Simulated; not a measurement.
# CaBW: from a guess to a relaxed structure, part 2 of 3

Aim: relax a trial structure of CaBW and see where it ends.

DFT PBE, scalar-relativistic, plane waves, PAW. The steps go on from the part before.

## (3) Full relaxation

input.yaml reads:

```yaml
crystal:
  lattice:
    - [3.84394686, 0.0, 0.0]
    - [-1.92197343, 3.32895563, 0.0]
    - [0.0, 0.0, 3.9130076]
  atoms:
    - { symbol: Ca, position: [0.66666667, 0.33333333, 0.0] }
    - { symbol: B, position: [0.0, 0.0, 0.5] }
    - { symbol: W, position: [0.33333333, 0.66666667, 0.5] }
basis:
  ecutwfc: 420
kpoints:
  mp_grid: { grid: [12, 12, 12] }
hamiltonian:
  xc: pbe
scf:
  occupations: { method: gaussian, width: 0.1 }
output:
  forces: true
  stress: true
  eigenvalues: true
  write_density: true
  write_potential: true
  elf: true
  volumetric_format: npy
relax:
  adjacent_minimum: "off"
  f_tol: 0.01
  max_steps: 80
  cell: { stress_tol: 0.05 }
```

The run is started by

```
dft run input.yaml --threads 1 --pin off --max-ram 2560MiB --backend cpu --events-out ev --progress --plain --runs-dir out
```

The program printed:

```text
Warning: RAYON_NUM_THREADS=1 ignored (pool sized by the plan → 1); use --threads N
Engine: dft, x86_64-unknown-linux-gnu
Pseudopotentials: kind: paw
Pseudopotential: Ca, paw, valence charge 10, recommended cutoff 420 eV (normal), Ca.paw
Pseudopotential: B, paw, valence charge 3, recommended cutoff 420 eV (normal), B.paw
Pseudopotential: W, paw, valence charge 14, recommended cutoff 420 eV (normal), W.paw
Functional definition: PBE
  parameter kappa = 0.804
  parameter beta = 0.06672455060314922
  exchange = pbe_x(kappa = kappa, mu = beta*pi^2/3)
  correlation = pbe_c(beta = beta)
Crystal: 3 atoms, lattice volume = 50.072 Å³
Basis set: ecut = 420 eV, 985 PW (Γ), exchange–correlation on 54×54×54 points (8 copies of the dense FFT grid, shifted against one another)
Bands: 18, of which v1, the nominal top of the filled ones, is band 14 counted from 1 (13 counted from 0)
Symmetry: 12 space group operations
Space group: P-6m2 (ITA 187), of the structure as read, at distance tolerance 3.7e-5 Å
k-points: 133 of 1728 (time reversal used)
Non-local potential: Ca, projectors of the file, l = 0: 3, l = 1: 2, l = 2: 2
Non-local potential: B, projectors of the file, l = 0: 2, l = 1: 2, l = 2: 1
Non-local potential: W, projectors of the file, l = 0: 3, l = 1: 2, l = 2: 2, l = 3: 1
PAW form: soft (Blöchl's): semilocal exchange-correlation on the pseudo side does not see the compensation charge
PAW one-centre angular grid: Ca, 110 points (default); XC on 64 Gauss nodes
PAW one-centre angular grid: B, 110 points (default); XC on 64 Gauss nodes
PAW one-centre angular grid: W, 590 points (default); XC on 64 Gauss nodes
Initial density: superposition of atomic densities (neutral atoms: chi_scale 0, normalization atom), corrected by the library's trained network
Initial wavefunctions: pseudopotential atomic-orbital guess
Functional: x = pbe(κ = 0.804, μ = 0.2195149727645171), c = pbe(β = 0.06672455060314922)
SCF iter   1: F=—  HF=-12355.382138 eV  |F-HF|=—  |Δ(HF+E_count)|=         —  Δρ=1.20e-2  dr2=3.87e-2  ethr=1.77e-3  ⟨swp⟩=6.0  Hψ=13408  notcnv=0
preconditioner: auto → none  [metal: Δε(μ)=0.002 eV  Ē_g=11.410 eV  σ=0.100 eV  W_gap=0.01  n_scr=8 (ndim 8)  ℏωp=21.6 eV  f_vac=0.000  D(μ)=5.29/eV (n_scr^D=70)  sad-step TF]
SCF iter   2: F=—  HF=-12355.379897 eV  |F-HF|=—  |Δ(HF+E_count)|=   2.24e-3  Δρ=6.62e-3  dr2=1.18e-2  ethr=1.43e-4  ⟨swp⟩=1.0  Hψ=3458  notcnv=0
SCF iter   3: F=—  HF=-12355.379560 eV  |F-HF|=—  |Δ(HF+E_count)|=   3.37e-4  Δρ=1.39e-3  dr2=1.97e-3  ethr=4.37e-5  ⟨swp⟩=2.1  Hψ=2888  notcnv=0
SCF iter   4: F=—  HF=-12355.379056 eV  |F-HF|=—  |Δ(HF+E_count)|=   5.05e-4  Δρ=5.18e-4  dr2=2.23e-4  ethr=7.30e-6  ⟨swp⟩=2.2  Hψ=3071  notcnv=0
SCF iter   5: F=—  HF=-12355.379016 eV  |F-HF|=—  |Δ(HF+E_count)|=   3.98e-5  Δρ=1.58e-4  dr2=1.42e-5  ethr=8.27e-7  ⟨swp⟩=2.0  Hψ=2997  notcnv=0
SCF iter   6: F=—  HF=-12355.379016 eV  |F-HF|=—  |Δ(HF+E_count)|=   3.47e-8  Δρ=9.46e-5  dr2=9.91e-6  ethr=5.27e-8  ⟨swp⟩=2.2  Hψ=3548  notcnv=0
SCF iter   7: F=—  HF=-12355.379014 eV  |F-HF|=—  |Δ(HF+E_count)|=   2.21e-6  Δρ=3.18e-5  dr2=1.04e-6  ethr=3.67e-8  ⟨swp⟩=2.0  Hψ=2691  notcnv=0
SCF iter   8: F=-12355.379013 eV  HF=-12355.379014 eV  |F-HF|=1.35e-8  |Δ(HF+E_count)|=   2.68e-7  Δρ=3.80e-6  dr2=1.61e-8  ethr=3.70e-10  ⟨swp⟩=7.1  Hψ=14564  notcnv=0
SCF 1 converged in 8 iterations: F = -12355.379013 eV  dr2 = 1.61e-8
relax step   1: F+E_penalty+E_count = -12355.37901349 eV  Δ(F+E_penalty+E_count) = +0.000e0 eV  max|allowed force component| = 6.939e-17 eV/Å  Δτ_max = 0.0000 Å  P = +3.986 GPa  Ω = 50.072 Å³  (8 SCF iters, dr2 threshold 1.00e-7 eV, accepted)
Crystal: 3 atoms, lattice volume = 52.646 Å³
Basis set: ecut = 420 eV, 1057 PW (Γ), exchange–correlation on 54×54×54 points (8 copies of the dense FFT grid, shifted against one another)
Initial density: handed on by an earlier stage of this run
Initial wavefunctions: those handed on with the density
iter 1 solved again at ethr=6.09e-5 eV; its pass at ethr=3.10e-3 eV (dr2=1.65e-2 eV) is discarded
SCF iter   1: F=—  HF=-12355.498144 eV  |F-HF|=—  |Δ(HF+E_count)|=         —  Δρ=4.34e-3  dr2=1.68e-2  ethr=6.09e-5  ⟨swp⟩=1.4  Hψ=15884  notcnv=0
preconditioner: auto → Kerker (q_TF=auto, 2.441 Å⁻¹)  [metal: Δε(μ)=0.003 eV  Ē_g=11.360 eV  σ=0.100 eV  W_gap=0.02  n_scr=20 (ndim 8)  ℏωp=21.1 eV  f_vac=0.000  D(μ)=6.70/eV (n_scr^D=84)]
SCF iter   2: F=—  HF=-12355.495259 eV  |F-HF|=—  |Δ(HF+E_count)|=   2.89e-3  Δρ=1.82e-3  dr2=1.56e-3  ethr=6.09e-5  ⟨swp⟩=2.0  Hψ=2949  notcnv=0
SCF iter   3: F=—  HF=-12355.495138 eV  |F-HF|=—  |Δ(HF+E_count)|=   1.22e-4  Δρ=9.22e-4  dr2=4.00e-4  ethr=5.77e-6  ⟨swp⟩=1.8  Hψ=2781  notcnv=0
SCF iter   4: F=—  HF=-12355.495117 eV  |F-HF|=—  |Δ(HF+E_count)|=   2.02e-5  Δρ=1.48e-4  dr2=1.24e-5  ethr=1.48e-6  ⟨swp⟩=2.2  Hψ=3116  notcnv=0
SCF iter   5: F=—  HF=-12355.495110 eV  |F-HF|=—  |Δ(HF+E_count)|=   7.20e-6  Δρ=4.04e-5  dr2=8.63e-7  ethr=4.60e-8  ⟨swp⟩=2.5  Hψ=3720  notcnv=0
SCF iter   6: F=-12355.495110 eV  HF=-12355.495110 eV  |F-HF|=2.35e-9  |Δ(HF+E_count)|=   1.14e-7  Δρ=8.16e-6  dr2=5.62e-8  ethr=1.11e-9  ⟨swp⟩=9.4  Hψ=16613  notcnv=0
SCF 2 converged in 6 iterations: F = -12355.495110 eV  dr2 = 5.62e-8
relax step   2: F+E_penalty+E_count = -12355.49511025 eV  Δ(F+E_penalty+E_count) = -1.161e-1 eV  max|allowed force component| = 5.204e-17 eV/Å  Δτ_max = 0.0000 Å  P = +0.150 GPa  Ω = 52.646 Å³  energy of the carried Pulay correction = -9.440e-4 eV  (6 SCF iters, dr2 threshold 3.00e-7 eV, accepted)
Crystal: 3 atoms, lattice volume = 53.772 Å³
Basis set: ecut = 420 eV, 1035 PW (Γ), exchange–correlation on 54×54×54 points (8 copies of the dense FFT grid, shifted against one another)
iter 1 solved again at ethr=4.58e-5 eV; its pass at ethr=3.10e-3 eV (dr2=1.24e-2 eV) is discarded
SCF iter   1: F=—  HF=-12355.610035 eV  |F-HF|=—  |Δ(HF+E_count)|=         —  Δρ=5.40e-3  dr2=1.24e-2  ethr=4.58e-5  ⟨swp⟩=2.0  Hψ=16892  notcnv=0
preconditioner: auto → Kerker (q_TF=auto, 2.432 Å⁻¹)  [metal: Δε(μ)=0.002 eV  Ē_g=5.004 eV  σ=0.100 eV  W_gap=0.01  n_scr=20 (ndim 8)  ℏωp=16.8 eV  f_vac=0.000  D(μ)=6.29/eV (n_scr^D=84)]
SCF iter   2: F=—  HF=-12355.608355 eV  |F-HF|=—  |Δ(HF+E_count)|=   1.68e-3  Δρ=2.91e-3  dr2=3.42e-3  ethr=4.58e-5  ⟨swp⟩=1.2  Hψ=2496  notcnv=0
SCF iter   3: F=—  HF=-12355.607880 eV  |F-HF|=—  |Δ(HF+E_count)|=   4.75e-4  Δρ=4.63e-4  dr2=1.29e-4  ethr=1.27e-5  ⟨swp⟩=1.9  Hψ=2854  notcnv=0
SCF iter   4: F=—  HF=-12355.607893 eV  |F-HF|=—  |Δ(HF+E_count)|=   1.25e-5  Δρ=1.35e-4  dr2=1.33e-5  ethr=4.80e-7  ⟨swp⟩=2.0  Hψ=2927  notcnv=0
SCF iter   5: F=—  HF=-12355.607893 eV  |F-HF|=—  |Δ(HF+E_count)|=   3.40e-7  Δρ=6.85e-5  dr2=3.68e-6  ethr=4.91e-8  ⟨swp⟩=2.0  Hψ=3144  notcnv=0
SCF iter   6: F=-12355.607893 eV  HF=-12355.607893 eV  |F-HF|=1.17e-8  |Δ(HF+E_count)|=   4.33e-7  Δρ=1.81e-5  dr2=2.50e-7  ethr=1.11e-9  ⟨swp⟩=6.8  Hψ=15537  notcnv=0
SCF 3 converged in 6 iterations: F = -12355.607893 eV  dr2 = 2.50e-7
relax step   3: F+E_penalty+E_count = -12355.60789282 eV  Δ(F+E_penalty+E_count) = -1.128e-1 eV  max|allowed force component| = 2.159e-16 eV/Å  Δτ_max = 0.0000 Å  P = +0.227 GPa  Ω = 53.772 Å³  energy of the carried Pulay correction = -1.304e-3 eV  (6 SCF iters, dr2 threshold 3.00e-7 eV, accepted)
[... from here on, the SCF cycles and remarks between the steps are left out ...]
relax step   4: F+E_penalty+E_count = -12355.71093188 eV  Δ(F+E_penalty+E_count) = -1.030e-1 eV  max|allowed force component| = 6.322e-17 eV/Å  Δτ_max = 0.0000 Å  P = +1.412 GPa  Ω = 54.355 Å³  energy of the carried Pulay correction = -1.453e-3 eV  (7 SCF iters, dr2 threshold 3.00e-7 eV, accepted)
relax step   5: F+E_penalty+E_count = -12355.76871320 eV  Δ(F+E_penalty+E_count) = -5.778e-2 eV  max|allowed force component| = 1.627e-16 eV/Å  Δτ_max = 0.0000 Å  P = -0.566 GPa  Ω = 56.271 Å³  energy of the carried Pulay correction = -2.078e-3 eV  (6 SCF iters, dr2 threshold 3.00e-7 eV, accepted)
relax step   6: F+E_penalty+E_count = -12355.77005748 eV  Δ(F+E_penalty+E_count) = -1.344e-3 eV  max|allowed force component| = 2.101e-16 eV/Å  Δτ_max = 0.0000 Å  P = +0.835 GPa  Ω = 56.546 Å³  energy of the carried Pulay correction = -2.107e-3 eV  (6 SCF iters, dr2 threshold 3.00e-7 eV, accepted)
relax step   7: F+E_penalty+E_count = -12355.78322592 eV  Δ(F+E_penalty+E_count) = -1.317e-2 eV  max|allowed force component| = 1.016e-16 eV/Å  Δτ_max = 0.0000 Å  P = +0.013 GPa  Ω = 56.542 Å³  energy of the carried Pulay correction = -2.136e-3 eV  (6 SCF iters, dr2 threshold 3.00e-7 eV, accepted)
relax step   8: F+E_penalty+E_count = -12355.78324510 eV  Δ(F+E_penalty+E_count) = -1.918e-5 eV  max|allowed force component| = 1.169e-16 eV/Å  Δτ_max = 0.0000 Å  P = -0.002 GPa  Ω = 56.533 Å³  energy of the carried Pulay correction = -2.133e-3 eV  (4 SCF iters, dr2 threshold 1.84e-8 eV, accepted)
relax step   9: F+E_penalty+E_count = -12355.80692428 eV  Δ(F+E_penalty+E_count) = -2.368e-2 eV  max|allowed force component| = 1.108e-16 eV/Å  Δτ_max = 0.0000 Å  P = +0.530 GPa  Ω = 56.533 Å³  stress off target by 1.45e0 GPa  SCF on the basis re-selected at this cell (its energy is not comparable with the rows above)  (8 SCF iters)
relax step  10: F+E_penalty+E_count = -12355.80980243 eV  Δ(F+E_penalty+E_count) = -2.878e-3 eV  max|allowed force component| = 1.133e-16 eV/Å  Δτ_max = 0.0000 Å  P = +0.260 GPa  Ω = 56.914 Å³  energy of the carried Pulay correction = -1.285e-4 eV  (5 SCF iters, dr2 threshold 3.00e-7 eV, accepted)
relax step  11: F+E_penalty+E_count = -12355.81004776 eV  Δ(F+E_penalty+E_count) = -2.453e-4 eV  max|allowed force component| = 6.168e-17 eV/Å  Δτ_max = 0.0000 Å  P = +0.006 GPa  Ω = 57.146 Å³  energy of the carried Pulay correction = -2.123e-4 eV  (4 SCF iters, dr2 threshold 3.00e-7 eV, accepted)
iter 1 solved again at ethr=5.98e-6 eV; its pass at ethr=3.10e-3 eV (dr2=1.61e-3 eV) is discarded
SCF iter   1: F=—  HF=-12355.810252 eV  |F-HF|=—  |Δ(HF+E_count)|=         —  Δρ=6.87e-5  dr2=3.30e-7  ethr=5.98e-6  ⟨swp⟩=2.0  Hψ=18972  notcnv=0
eigensolver tolerance schedule: the retry pair's looser diagonalisation over-reported the residual by 4882.90 of it (diagonalisation noise at an unbounded share of the residual, at the tolerance the schedule requests for it); recorded, not acted on — ethr = c·dr2/N_el stays at c = 1.0e-1
preconditioner: auto → Kerker (q_TF=auto, 2.408 Å⁻¹)  [metal: Δε(μ)=0.013 eV  Ē_g=4.883 eV  σ=0.100 eV  W_gap=0.07  n_scr=20 (ndim 8)  ℏωp=16.3 eV  f_vac=0.000  D(μ)=2.40/eV (n_scr^D=22)]
SCF iter   2: F=—  HF=-12355.810266 eV  |F-HF|=—  |Δ(HF+E_count)|=   1.36e-5  Δρ=3.52e-5  dr2=1.11e-7  ethr=1.22e-9  ⟨swp⟩=2.9  Hψ=3877  notcnv=0
SCF iter   3: F=—  HF=-12355.810270 eV  |F-HF|=—  |Δ(HF+E_count)|=   4.34e-6  Δρ=6.06e-6  dr2=2.26e-8  ethr=4.12e-10  ⟨swp⟩=2.5  Hψ=2967  notcnv=0
SCF iter   4: F=—  HF=-12355.810270 eV  |F-HF|=—  |Δ(HF+E_count)|=   3.02e-8  Δρ=2.71e-6  dr2=2.03e-9  ethr=8.39e-11  ⟨swp⟩=2.0  Hψ=2991  notcnv=0
SCF iter   5: F=—  HF=-12355.810270 eV  |F-HF|=—  |Δ(HF+E_count)|=   2.26e-8  Δρ=3.15e-7  dr2=6.72e-11  ethr=7.52e-12  ⟨swp⟩=2.1  Hψ=3017  notcnv=0
SCF iter   6: F=-12355.810270 eV  HF=-12355.810270 eV  |F-HF|=0.00e0  |Δ(HF+E_count)|=  7.28e-12  Δρ=8.80e-8  dr2=5.40e-12  ethr=1.00e-12  ⟨swp⟩=6.3  Hψ=10611  notcnv=0
SCF 12 converged in 6 iterations: F = -12355.810270 eV  dr2 = 5.40e-12
relax step  12: F+E_penalty+E_count = -12355.81027036 eV  Δ(F+E_penalty+E_count) = -2.226e-4 eV  max|allowed force component| = 1.095e-16 eV/Å  Δτ_max = 0.0000 Å  P = +0.005 GPa  Ω = 57.146 Å³  stress off target by 6.23e-3 GPa  SCF on the basis re-selected at this cell (its energy is not comparable with the rows above)  (6 SCF iters)
basis re-selected at this cell: Δ(F+E_penalty+E_count) = -2.226e-4 eV, ΔP = -0.001 GPa vs the last step (what re-selecting the basis moved, of the pressure what is left beyond the Pulay correction that the steps carried, after the strain that the cell walked since its last selection, with what the two solves' SCF thresholds leave and, on support functions, any second-order correction that the steps lacked; it is no measure of the basis error at this ecutwfc). This SCF's stress stands 6.23e-3 GPa from its target on what of the cell is left free (relax.cell.stress_tol is 5.00e-2 GPa) and its largest allowed force component is 1.09e-16 eV/Å (relax.f_tol is 1.00e-2 eV/Å): within both
SCF converged after 6 iterations
Free energy (F): -12355.810270 eV
Harris-Foulkes:  -12355.810270 eV  (|F-HF|=0.00e0)
Internal energy: -12355.798290 eV  (E = F + TS)
E sigma→0 (E₀):  -12355.804280 eV
Entropy (-TS):   -0.011981 eV (-3.994 meV/atom)
Fermi energy:    10.719974 eV
--- Per-component energies (eV) ---
  E_band       = -326.905448
  E_kinetic    = 772.455070
  E_local      = -1779.244038  (includes V_loc(G=0)·N_el)
  E_nonlocal   = 79.545530
  E_hartree    = 618.787184
  E_xc         = -433.625870
  E_vxc        = -444.568684  (∫ρ·V_xc dr)
  E_paw        = -9499.925510  (= ΣΔE_a)
  E_vpaw       = -192.667602  (= ΣTr[D̂ρ^β])
  E_aug_tail   = -0.000062  (compensation charges beyond the density's cutoff)
  E_ewald      = -2113.790593
  E_smearing   = -0.011981  (= −TS)
  E_closure    = -0.000000  (closes the sum)
  Σ components = -12355.810270   (vs F -12355.810270, Δ=0.00e0)
--- Forces (eV/Å), atoms counted from 1 ---
  atom   1  Ca     0.00000000    -0.00000000     0.00000000
  atom   2  B     -0.00000000    -0.00000000     0.00000000
  atom   3  W     -0.00000000     0.00000000     0.00000000
  max |Σ_I F_I| component: 1.19e-16 eV/Å
--- Stress (GPa, compression-positive) ---
        0.005037      -0.000000       0.000000
       -0.000000       0.005037       0.000000
        0.000000       0.000000       0.006235
  P = ⅓ Tr σ = 0.0054 GPa (0.054 kbar)
--- Band table (eV; the first three rows and the last of 133) ---
  k-point 0: bands = ["-62.7109", "-29.9645", "-27.0292", "-27.0292", "-26.9024", "-10.9600", "-10.9269", "-10.9269", "2.1474", "7.6111", "7.6111", "8.1077", "9.8721", "11.3636", "11.3636", "13.5289", "14.0635", "14.0635"]
  k-point 1: bands = ["-62.7109", "-29.9646", "-27.0292", "-27.0292", "-26.9021", "-10.9619", "-10.9270", "-10.9270", "2.1731", "7.6071", "7.6071", "8.0539", "9.9025", "11.3455", "11.3455", "13.5184", "14.0904", "14.0904"]
  k-point 2: bands = ["-62.7109", "-29.9651", "-27.0291", "-27.0291", "-26.9013", "-10.9669", "-10.9270", "-10.9270", "2.2453", "7.5963", "7.5963", "7.9048", "9.9948", "11.2952", "11.2952", "13.4762", "14.1802", "14.1802"]
  k-point 132: bands = ["-62.7089", "-29.9405", "-27.0810", "-27.0799", "-26.8938", "-11.0718", "-11.0682", "-10.9346", "4.8581", "7.9003", "8.0033", "9.2151", "9.6290", "10.4766", "11.1505", "11.6665", "12.9707", "13.6999"]
--- Relaxed structure (10 steps of the walk, 10 accepted, 2 SCFs on fresh bases) ---
  F+E_penalty+E_count = -12355.81027036 eV   max|allowed force component| = 1.095e-16 eV/Å   (the final SCF, on the basis selected at the relaxed cell)
  cell:  # Å, volume = 57.1464 Å³
    - [3.687324070497315, 2.678086331356404e-33, 0.0]
    - [-1.8436620352486575, 3.1933163170365173, 0.0]
    - [0.0, 0.0, 4.853279374684361]
  atoms:
    - { symbol: Ca, position: [0.6666666666666665, 0.3333333333333332, 0.0] }
    - { symbol: B, position: [-1.0245389578607706e-33, -1.5146466789448704e-33, 0.49999999999999994] }
    - { symbol: W, position: [0.3333333333333332, 0.6666666666666664, 0.49999999999999994] }
```

It took 75 s on 1 thread of Intel Xeon 6975P-C (Granite Rapids), shared host; peak memory 0.56 GiB.

Step by step:

| step | E - E(step 1) (eV/cell) | largest force component (eV/Å) | pressure (GPa) | volume (Å³) |
| --- | --- | --- | --- | --- |
| 1 | 0.0000 | 0.0000 | 3.99 | 50.07 |
| 2 | -0.1161 | 0.0000 | 0.15 | 52.65 |
| 3 | -0.2289 | 0.0000 | 0.23 | 53.77 |
| 4 | -0.3319 | 0.0000 | 1.41 | 54.35 |
| 5 | -0.3897 | 0.0000 | -0.57 | 56.27 |
| 6 | -0.3910 | 0.0000 | 0.84 | 56.55 |
| 7 | -0.4042 | 0.0000 | 0.01 | 56.54 |
| 8 | -0.4042 | 0.0000 | 0.00 | 56.53 |
| 9 | -0.4279 | 0.0000 | 0.53 | 56.53 |
| 10 | -0.4308 | 0.0000 | 0.26 | 56.91 |
| 11 | -0.4310 | 0.0000 | 0.01 | 57.15 |
| 12 | -0.4313 | 0.0000 | 0.01 | 57.15 |

Step 1 is the start. Steps 9, 12 each repeat the geometry before them on a plane-wave basis chosen anew, so the energy can jump there without any move.

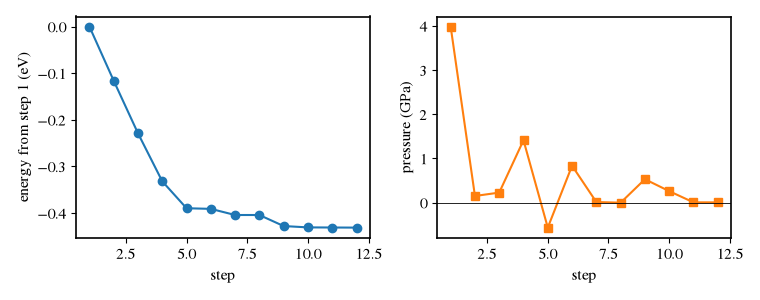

Energy and pressure along the relaxation.

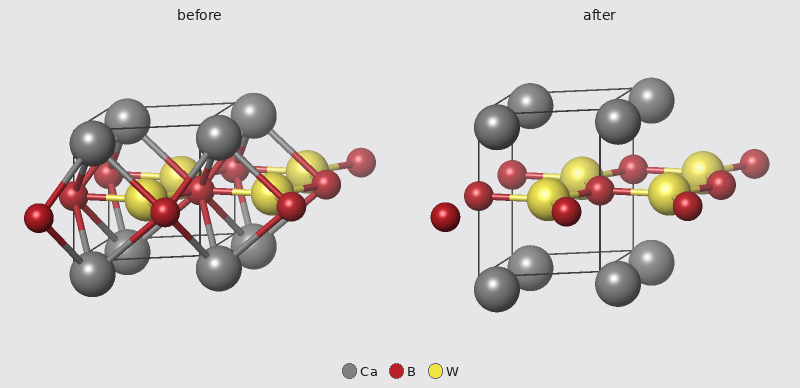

Before and after, at one scale.

|  | before | after | change |
| --- | --- | --- | --- |
| a (Å) | 3.844 | 3.687 | -4.1 % |
| b (Å) | 3.844 | 3.687 | -4.1 % |
| c (Å) | 3.913 | 4.853 | +24.0 % |
| volume (Å³/atom) | 16.69 | 19.05 | +14.1 % |
| shortest distance (Å) | 2.219 | 2.129 | -4.1 % |
| space group (0.01 Å) | P-6m2 | P-6m2 | same |

The run keeps the 12 symmetry operations of the start, so it could not have lowered the symmetry.

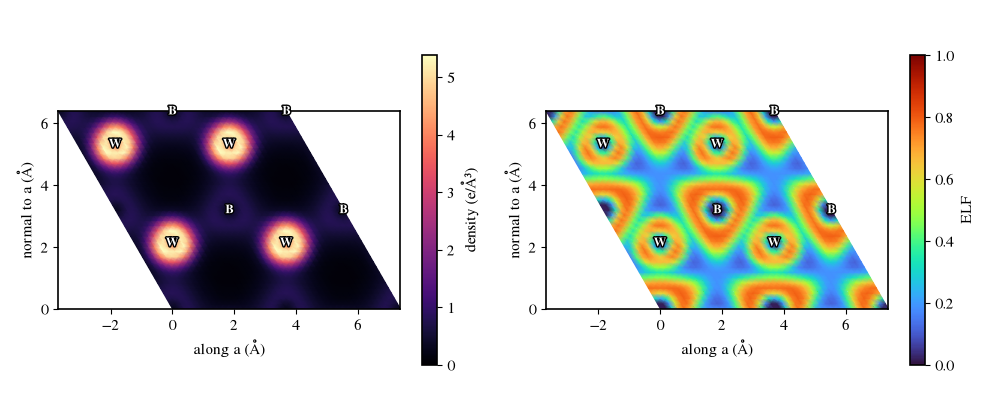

Density (left) and ELF (right) in a lattice plane of the grid's cell (edges 3.69 and 3.69 Å, at 0.500 of the third edge), which holds B and W. Only atoms in the plane are labelled. Both are smooth fields of the valence electrons: close to the nuclei they are not physical.

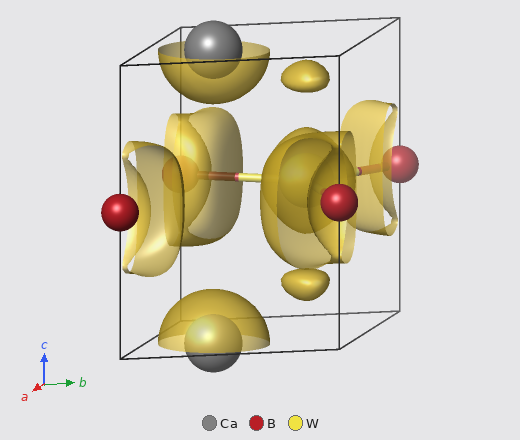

Surface of ELF = 0.58, drawn in one cell.

Outside the cores ELF peaks at 0.79 beside B, off the lines to its neighbours, 0.9 Å from B; 0.64 beside W, off the lines to its neighbours, 1.7 Å from W.

(Continued in part 3 of 3.)
